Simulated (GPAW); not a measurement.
# A resonance of the O K edge of Cu2O (Cuprite, Pn-3m) against bond length

The cell was scaled uniformly, with the atoms at fixed fractional places, and the O K spectrum of atom 5 (4 Cu at 1.84 Å (tetrahedral, site symmetry -43m) at V × 1) was computed each time (GPAW, PBE + U (Cu 5 eV), full core hole (charged cell), 12-atom cell with 6.0 Å between holes, 6×6×6 k points, dipole transitions, Gaussian full width 0.9 eV up to 4 eV, rising linearly to 3.5 eV at 25 eV). One of the maxima over 12 eV that can be followed through the series is drawn at random; its energy counts from each run's own zero, the lowest empty level, and is refined by a parabola through three grid points.

| volume | nearest distance R (Å) | maximum (eV) |
| --- | --- | --- |
| V × 0.94 | 1.807 | 12.79 |
| V × 0.97 | 1.826 | 12.62 |
| V × 1 | 1.845 | ? |
| V × 1.03 | 1.863 | 12.31 |
| V × 1.06 | 1.881 | 12.17 |

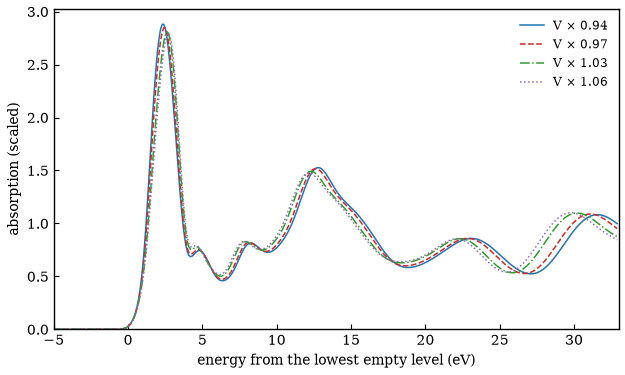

The spectra of the runs whose value is given.

The database entry behind the starting cell differs from later determinations by our own check (0.1 to 0.3 % short, probably kX units), so it need not match the best structure at ambient conditions.

Q: A scattering resonance should follow E = a + b/R². Fit this to the given rows and predict the maximum at V × 1.

With x = 1/R²: 0.30626, 0.29992, 0.28812 and 0.28263 Å⁻², mean 0.29423; the mean of E is 12.473 eV. Σ(x − x̄)(E − Ē) = 0.009161 and Σ(x − x̄)² = 0.000349, so b = 26.2 eV Å² and a = 12.473 − 26.2 × 0.29423 = 4.75 eV. The line passes the given rows within 0.00 eV. At R = 1.845 Å, x = 0.29377 and E = 12.46 eV. The run gives 12.46 eV: the interpolation misses by +0.00 eV, against a total move of 0.62 eV over the series. The offset a shouldn't be read as the rule's energy origin: the zero itself moves with volume. Over so small a range of R any smooth trend fits this form. The hole lies in one spin channel, while the script sums the empty states of both and takes the lower zero; where the two channels are split, this blurs and shifts the curve. The starting moments shrank to 0.00 μB or less, so this is hardly a magnetic state.

Measured cost of this study's runs, whether or not they are used above (GPAW, PBE+U, spin-polarised, Cu2O, cutoff 500 eV), all on 4 MPI ranks of Arm Neoverse V1, shared host:

| run | atoms | k-mesh | spectrum's k-mesh | empty bands | core hole | wall time |
| --- | --- | --- | --- | --- | --- | --- |
| SCF | 6 | 6×6×6 | – | – | – | 42 s |
| core-level spectrum | 12 | 4×4×4 | 6×6×6 | 95 | FCH | 5.3 min |
| core-level spectrum | 12 | 4×4×4 | 6×6×6 | 89 | FCH | 5 min |
| core-level spectrum | 12 | 4×4×4 | 6×6×6 | 92 | FCH | 5.2 min |
| core-level spectrum | 12 | 4×4×4 | 6×6×6 | 98 | FCH | 5.7 min |
| core-level spectrum | 12 | 4×4×4 | 6×6×6 | 100 | FCH | 6.2 min |

[Hosts, paths, dates, database ids (printed as entryN), source tags and the programs' standing remarks are cut or masked in the printed files.]

[Lists of maxima count a maximum above −3 eV only where it reaches 4 % of the highest in the window and stands out from its surroundings by 2 % of it (1.5 % where it reaches 55 %); shoulders and weaker maxima are passed over, and of the rest the first, up to two pre-edge ones and the few strongest are named.]
